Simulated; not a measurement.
# MnI2 (model structure) sheet: optical absorption, part 2 of 2

Wanted: the polarisability per area and the absorbance of a MnI2 (model structure) sheet. The structure is a model built here, which may or may not match a known phase.

DFT, PBE+U, plane-wave PAW, default files, scalar-relativistic, independent-particle optical response without local fields.

So far: Starting point; Relaxation.

## Step 3: Ground state and bands

First the ground state: is it a metal or has it a gap?

This step: DFT, PBE+U, plane-wave PAW, default files, scalar-relativistic, ground state.

The cell differs from the one that the last finished run ended in (c 30.361 → 18.350 Å).

File input.yaml:

```yaml
crystal:
  lattice:
    - [4.2202805976, 5.8e-09, 0.0]
    - [2.1101402938, 3.6548702115, 0.0]
    - [0.0, 0.0, 18.35]
  atoms:
    - { symbol: I, position: [0.6666666667, 0.6666666667, 0.4087722305] }
    - { symbol: I, position: [0.3333333333, 0.3333333333, 0.5912277695] }
    - { symbol: Mn, position: [0.0, 0.0, 0.5], spin: 4.0 }
magnetization:
  spin_polarized: true
kpoints:
  mp_grid: { grid: [7, 7, 1] }
  band_path:
    path:
      - [0.0, 0.0, 0.0]
      - [0.0, -0.5, 0.0]
      - [0.33333333, -0.33333333, 0.0]
      - [0.0, 0.0, 0.0]
    npoints: 20
scf:
  occupations: { method: fermi_dirac, width: 0.05 }
  n_extra_bands: 9
hamiltonian:
  xc: pbe
  pseudopotentials: { kind: paw }
  hubbard: [{ species: Mn, l: d, u_eff: 3.9 }]
output:
  forces: true
  stress: true
  populations: true
  write_bands: true
  write_density: true
  write_potential: true
  elf: true
  volumetric_format: npy
```

Command:

```sh
dft run input.yaml --threads 4 --pin off --max-ram 8192MiB --backend cpu --events-out ev --progress --plain --runs-dir out
```

Numbers of over 12 decimals in the logs are rounded to 6 here.

What it wrote:

```text
[...]
Crystal: 3 atoms, lattice volume = 283.041 Å³
Basis set: ecut = 420 eV, 5491 PW (Γ), exchange–correlation on 60×60×250 points (8 copies of the dense FFT grid, shifted against one another)
Bands: 34, of which v1, the nominal top of the filled ones, is band 25 counted from 1 (24 counted from 0)
Symmetry: 12 space group operations
[...]
k-points: 8 of 49
[...]
Starting moments: Σ|m| = 4 μB on 1 of 3 sites
[...]
SCF iter  13: F=-18925.368798 eV  HF=-18925.368798 eV  |F-HF|=5.31e-10  |Δ(HF+E_count)|=   8.83e-9  Δρ=3.71e-7 (↑3.71e-7 ↓3.30e-7)  dr2=3.65e-10  dr2_m=2.16e-10  M=5.000 μB ∫|m|=5.005 μB  ethr=5.11e-11  ⟨swp⟩=6.3  Hψ=3013  notcnv=0
SCF 1 converged in 13 iterations: F = -18925.368798 eV  dr2 = 3.65e-10
[...]
WARN: The output density's exchange-correlation potential varies sharply where the density is thin. Do not read a vacuum level from v_tot or v_xc, or from such a field of the output density. On a cell that repeats whose density bears no net charge and no dipole along the vacuum's axis use v_es (v_loc + v_h of the components); under efield.dipole_correction with no amplitude use v_es + v_field, which holds any externa [...]
NSCF: frozen V_eff on 61 k-points
SCF converged after 13 iterations
an eigenvalue changed by more than its tolerance at an iteration that met the thresholds in force, so the SCF went on 1 time: the last check found none over its tolerance
Magnetization: 5.0000 μB (27.0000 up, 22.0000 down)
Absolute magnetization: 5.0039 μB (∫|ρ↑−ρ↓|, with the PAW one-centre terms)
[...]
Per-site moments (μB) at R_I (Å): [(0.040351, 1.219445), (0.040351, 1.219445), (4.660776, 1.219445)]
Free energy (F): -18925.368798 eV
[...]
Internal energy: -18925.368798 eV  (E = F + TS)
E sigma→0 (E₀):  -18925.368798 eV
Fermi energy:    -0.239315 eV
[...]
--- Forces (eV/Å), atoms counted from 1 ---
  atom   1  I      0.00000000     0.00000000     0.00192385
  atom   2  I     -0.00000000    -0.00000000    -0.00192385
  atom   3  Mn     0.00000000     0.00000000     0.00000000
  max |Σ_I F_I| component: 1.16e-18 eV/Å
--- Stress (GPa, compression-positive) ---
        0.006669       0.000000      -0.000000
        0.000000       0.006669       0.000000
       -0.000000       0.000000      -0.003680
  P = ⅓ Tr σ = 0.0032 GPa (0.032 kbar)
--- Band table (eV; the first three rows and the last of 16) ---
  k-point 0 ↑: bands = [... 21 lower, -4.7418, -2.6985, -2.1589, -2.1589, -1.6964, -1.6964, 1.6395, 2.6791, ... 5 higher]
  k-point 1 ↑: bands = [... 21 lower, -4.7774, -2.8721, -2.5851, -2.4013, -2.2644, -1.7251, 2.1565, 3.2850, ... 5 higher]
  k-point 2 ↑: bands = [... 21 lower, -4.9590, -3.9284, -3.1364, -2.8741, -2.3073, -1.8102, 1.9470, 3.4201, ... 5 higher]
  k-point 7 ↓: bands = [... 21 lower, -2.8438, 1.7116, 1.7677, 1.8494, 2.0269, 2.0275, 3.2027, 4.6364, ... 5 higher]
Occupation matrices written to <dir>
--- Löwdin populations: 3 sites ---
  site symbol       q [e]    m [muB]
     0      I     17.4578     0.0785
     1      I     17.4578     0.0785
     2     Mn     13.8870     4.8077
  spilling = 0.004027 (of n_electrons = 49.000000)
```

Run time: 11 s. Hardware: 4 threads of Intel Xeon Platinum 8259CL at 2.50GHz (Skylake/Cascade Lake), shared host; peak memory 1.1 GiB; 39 s of CPU time.

This step gave:

| Quantity | Value |
| --- | --- |
| free energy | -18925.3688 eV |
| Fermi energy | -0.2393 eV |
| gap by band count | 2.919 eV |
| magnetization | 5.000 μB |
| absolute magnetization | 5.004 μB |
| site moments | 0.04035, 0.04035, 4.661 μB |
| electrons | 49 |
| symmetry operations | 12 |
| gap on the k-mesh | 2.919 eV |
| gap on the path | 2.900 eV |

There is a gap, 2.90 eV on the path, so no carriers' term is needed.

Both spins together. The electronic bands at the labelled points (eV, zero at the Fermi level; v1 is the highest filled band, c1 the lowest empty one):

| point | v4 | v3 | v2 | v1 | c1 | c2 | c3 | c4 |
| --- | --- | --- | --- | --- | --- | --- | --- | --- |
| Γ | -1.85 | -1.85 | -1.46 | -1.46 | 1.79 | 1.79 | 1.80 | 1.88 |
| M | -2.70 | -2.57 | -1.89 | -1.65 | 1.44 | 1.56 | 2.01 | 2.06 |
| K | -2.72 | -2.72 | -2.06 | -2.06 | 1.96 | 2.09 | 2.09 | 2.23 |
| Γ | -1.85 | -1.85 | -1.46 | -1.46 | 1.79 | 1.79 | 1.80 | 1.88 |

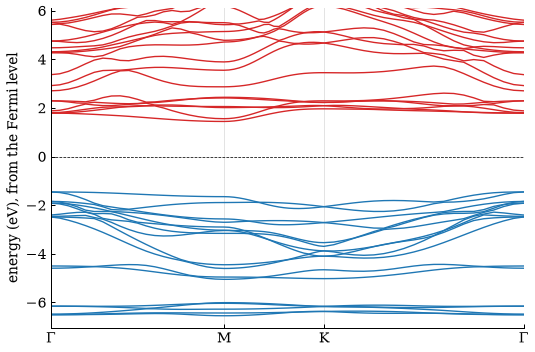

Electronic bands along the path; lines of filled and empty bands in two colours.

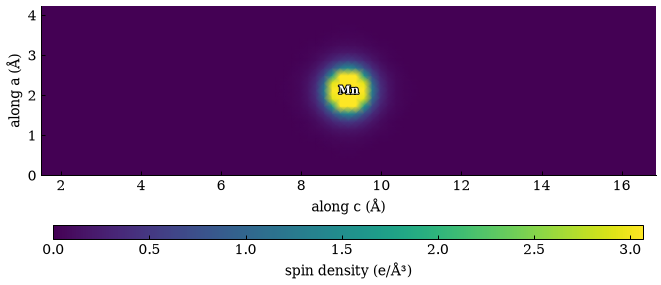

Spin density in the ca plane at fractional y = 0.000, with atoms of Mn within 0.2 Å of it. The map starts off the cell's origin, so that atoms lie inside it. The far vacuum is left out of the map.

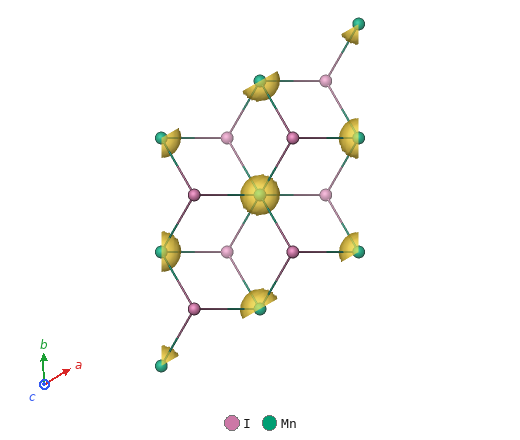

Surface of spin density = 0.64 e/Å³, which holds about 70 % of the integral of its size. 2×2×1 cells are drawn.

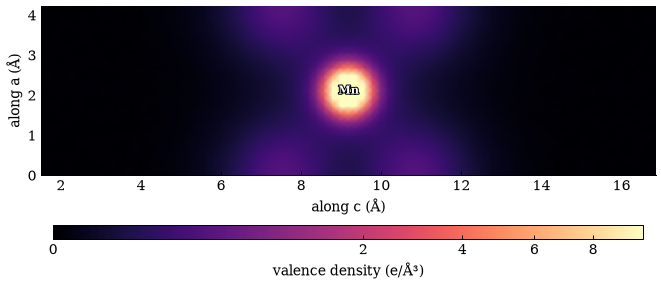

Valence density in the ca plane at fractional y = 0.000, with atoms of Mn within 0.2 Å of it. It is the smooth field of the valence electrons, not physical close to the nuclei. The map starts off the cell's origin, so that atoms lie inside it. The colour scale is stretched toward low values. The far vacuum is left out of the map.

## Step 4: Spectrum

The spectrum is a sum over vertical transitions between filled and empty bands at the fixed density, so many empty bands are needed.

This step: DFT, PBE+U, plane-wave PAW, default files, scalar-relativistic, independent-particle optical response without local fields.

input.yaml, the sections that differ from step 3:

```yaml
kpoints:
  mp_grid: { grid: [7, 7, 1] }
scf:
  occupations: { method: gaussian, width: 0.02 }
output:
  optics:
    e_range: [0, 15]
    de: 0.05
    sigma: 0.1
    nscf_kmesh: { grid: [15, 15, 1] }
    bands: { spectra_wanted_up_to: 15 }
# crystal, magnetization, hamiltonian: as in step 3
```

What it wrote:

```text
[...]
Crystal: 3 atoms, lattice volume = 283.041 Å³
Basis set: ecut = 420 eV, 5491 PW (Γ)
Bands: 32, of which v1, the nominal top of the filled ones, is band 25 counted from 1 (24 counted from 0)
Symmetry: 12 space group operations
[...]
k-points: 8 of 49
[...]
Starting moments: Σ|m| = 4 μB on 1 of 3 sites
[...]
SCF iter  15: F=-18925.368799 eV  HF=-18925.368799 eV  |F-HF|=3.64e-12  |Δ(HF+E_count)|=  1.09e-11  Δρ=1.02e-8 (↑9.30e-9 ↓1.02e-8)  dr2=1.79e-13  dr2_m=1.99e-13  M=5.000 μB ∫|m|=5.005 μB  ethr=1.00e-12  ⟨swp⟩=7.8  Hψ=1674  notcnv=0
SCF 1 converged in 15 iterations: F = -18925.368799 eV  dr2 = 1.79e-13
[...]
output.optics: what the bands over the 82 summed would add to eps1, eps2 and the energy-loss function is held between a lower and an upper bound (8 Lanczos steps). eps1, eps2 and their loss function (loss_summed_bands) are given on every row as the summed bands alone make them. Along an axis, on a row where the two bounds hold the loss function to about 1 % of the greater of itself and 0.5 % of |1/eps|, its cell (loss_completed) is given, with the completed eps1 and eps2 that it is formed of (a cell that is left empty reads nan in the table and null in the record). The two bounds hold it so along every axis on all 301 rows up to 15.000 eV. [rest of the remark cut]
SCF converged after 15 iterations
Magnetization: 5.0000 μB (27.0000 up, 22.0000 down)
Absolute magnetization: 5.0039 μB (∫|ρ↑−ρ↓|, with the PAW one-centre terms)
[...]
Per-site moments (μB) at R_I (Å): [(0.040351, 1.219445), (0.040351, 1.219445), (4.660775, 1.219445)]
Free energy (F): -18925.368799 eV
[...]
Internal energy: -18925.368799 eV  (E = F + TS)
E sigma→0 (E₀):  -18925.368799 eV
Fermi energy:    -0.237034 eV
[...]
--- Band table (eV; the first three rows and the last of 16) ---
  k-point 0 ↑: bands = [... 21 lower, -4.7417, -2.6984, -2.1589, -2.1589, -1.6964, -1.6964, 1.6396, 2.6791, ... 3 higher]
  k-point 1 ↑: bands = [... 21 lower, -4.7774, -2.8721, -2.5851, -2.4012, -2.2644, -1.7251, 2.1566, 3.2851, ... 3 higher]
  k-point 2 ↑: bands = [... 21 lower, -4.9590, -3.9284, -3.1364, -2.8741, -2.3073, -1.8102, 1.9471, 3.4204, ... 3 higher]
  k-point 7 ↓: bands = [... 21 lower, -2.8438, 1.7116, 1.7678, 1.8494, 2.0270, 2.0275, 3.2027, 4.6366, ... 3 higher]
Occupation matrices written to <dir>
```

The job ended after 83 s (4 threads; peak memory 1.9 GiB; 4.9 min of CPU time).

Read-outs, printed or worked out from the files:

| Property | Result |
| --- | --- |
| magnetization | 5 μB |
| static polarisability along x | 2.393 Å |
| onset (0.5 % absorbance, or the direct gap if higher) | 3.526 eV |
| strongest absorbance peak | 6.573 eV |
| peak absorbance | 17.94 % |
| least direct gap on the mesh | 3.221 eV |
| bands summed | 82 |
| spectra valid up to | 20.03 eV |
| program's estimate of the k-sum error in Im epsilon | 0.07 % |
| electrons in the f-sum | 23.74 |

The absorbance of the free sheet, E ∥ x or y has structure finer than the step of the table below, so its rows give means over 0.5 eV, whole bins alone (the curve runs from 0 to 15 eV). Peaks (eV: height): 4.85: 13.8, 5.25: 16.0, 6.55: 17.9, 7.45: 13.0, 8.65: 13.5.

Absorbance of the free sheet, E ∥ x or y against photon energy; means over each step:

| photon energy (eV) | absorbance of the free sheet, E ∥ x or y (%) |
| --- | --- |
| 2.5 | 0 |
| 3.0 | 0.00352 |
| 3.5 | 1.05 |
| 4.0 | 4.46 |
| 4.5 | 11.6 |
| 5.0 | 13.2 |
| 5.5 | 12.2 |
| 6.0 | 12.6 |
| 6.5 | 16.2 |
| 7.0 | 11.2 |
| 7.5 | 12.4 |
| 8.0 | 11.0 |
| 8.5 | 13.1 |
| 9.0 | 10.6 |
| 9.5 | 8.95 |
| 10.0 | 7.37 |
| 10.5 | 7.63 |
| 11.0 | 6.58 |
| 11.5 | 5.58 |
| 12.0 | 4.42 |
| 12.5 | 4.00 |
| 13.0 | 3.67 |
| 13.5 | 3.59 |
| 14.0 | 3.43 |
| 14.5 | 2.92 |

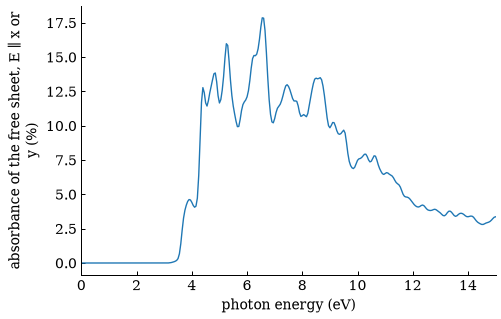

Absorbance of the free sheet, E ∥ x or y, plotted against photon energy.

The Im polarisability per area, E ∥ x or y has structure finer than the step of the table below, so its rows give means over 1 eV, whole bins alone (the curve runs from 0 to 15 eV). Peaks (eV: height): 4.4: 5.28, 4.8: 5.28, 5.2: 5.75, 6.5: 5.28.

Im polarisability per area, E ∥ x or y against photon energy; means over each step:

| photon energy (eV) | Im polarisability per area, E ∥ x or y (Å) |
| --- | --- |
| 2 | 0 |
| 3 | 0.0156 |
| 4 | 2.26 |
| 5 | 4.80 |
| 6 | 3.87 |
| 7 | 3.39 |
| 8 | 2.63 |
| 9 | 2.19 |
| 10 | 1.32 |
| 11 | 1.03 |
| 12 | 0.626 |
| 13 | 0.468 |
| 14 | 0.388 |

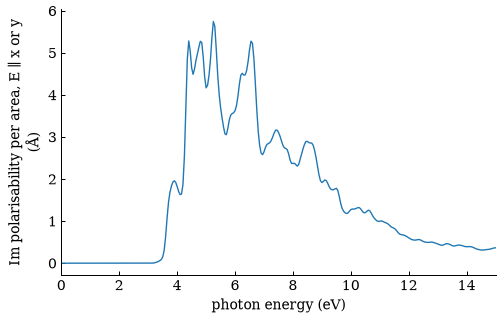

Im polarisability per area, E ∥ x or y, plotted against photon energy.

The Re polarisability per area, E ∥ x or y by photon energy:

| photon energy (eV) | Re polarisability per area, E ∥ x or y (Å) |
| --- | --- |
| 0 | 2.39 |
| 1 | 2.47 |
| 2 | 2.73 |
| 3 | 3.46 |
| 4 | 4.58 |
| 5 | 2.19 |
| 6 | 1.47 |
| 7 | -0.455 |
| 8 | -0.712 |
| 9 | -1.39 |
| 10 | -1.08 |
| 11 | -1.12 |
| 12 | -1.02 |
| 13 | -0.792 |
| 14 | -0.656 |
| 15 | -0.538 |

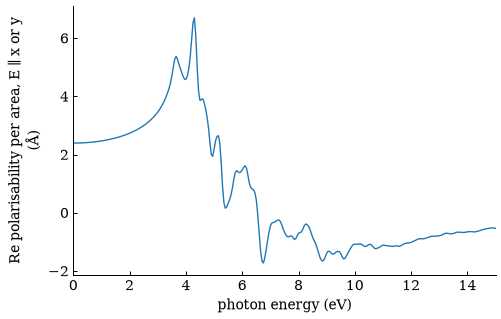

Re polarisability per area, E ∥ x or y against photon energy.

## Step 5: What came out

```
gap on the path                                       : 2.90 eV
static polarisability along x                         : 2.39 Å
onset (0.5 % absorbance, or the direct gap if higher) : 3.53 eV
strongest absorbance peak                             : 6.57 eV
peak absorbance                                       : 17.9 %
```

At this level (PBE+U, independent particles) the MnI2 sheet has a static in-plane polarisability of 2.39 Å and absorbs 0.0 % of green light at normal incidence. In the base run the highest peak of the absorbance is 17.9 % of normally incident light, at 6.57 eV (E ∥ x, up to 15 eV). Excitons and phonon-assisted transitions are missing, and so are local fields. In the base run ε includes the program's bounded estimate of what the bands above those summed add. Spin-orbit coupling is left out although heavy atoms are present. The magnetic state comes from one start and need not be the lowest. In the base run the cell is 18.4 Å high, and the in-plane polarisability is (ε − 1) times that height over 4π; a run in another cell uses its own height. Besides steps told in other documents, this task had 1 step that ran out of time; those not told in a step above aren't shown.

[Logs are printed without paths, hosts, clocks, repeated set-up lines and the standing remarks that a program may print on its own settings, such as how far it seeks lower states.]

[Hosts, paths, dates, database ids (printed as entryN), source tags and the programs' standing remarks are cut or masked in the printed files.]
